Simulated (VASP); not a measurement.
# Counting the atoms in a cell of Ga

Ga in the orthorhombic space group Cmce, with a = 4.436 Å, b = 7.616 Å and c = 4.558 Å. The picture shows the structure after relaxing cell and atoms with PBEsol in VASP.

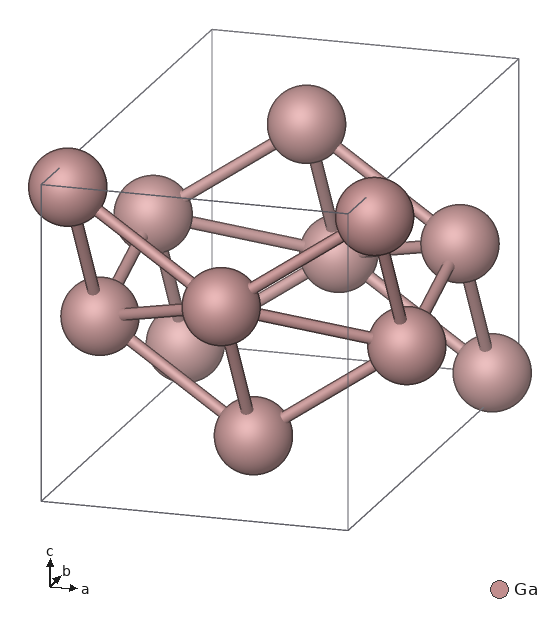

An atom on a face belongs half to this cell, one on an edge a quarter and one at a corner an eighth, since the neighbouring cells share it. That gives:

| element | place | drawn | share of each | atoms |
| --- | --- | --- | --- | --- |
| Ga | on a face | 8 | 1/2 | 4 |
| Ga | inside | 4 | 1 | 4 |

So the cell holds 8 Ga.

Its volume is 153.99 Å³ and the atoms in it weigh 557.78 u, so the density is 557.78 × 1.6605 / 153.99 = 6.01 g/cm³.

Run time: 2.2 s on 8 MPI ranks of Intel Xeon 6975P-C (Granite Rapids), shared host (VASP, cell relaxation, PBEsol, Ga, 4 atoms, k-mesh 7×7×6, cutoff 300 eV).
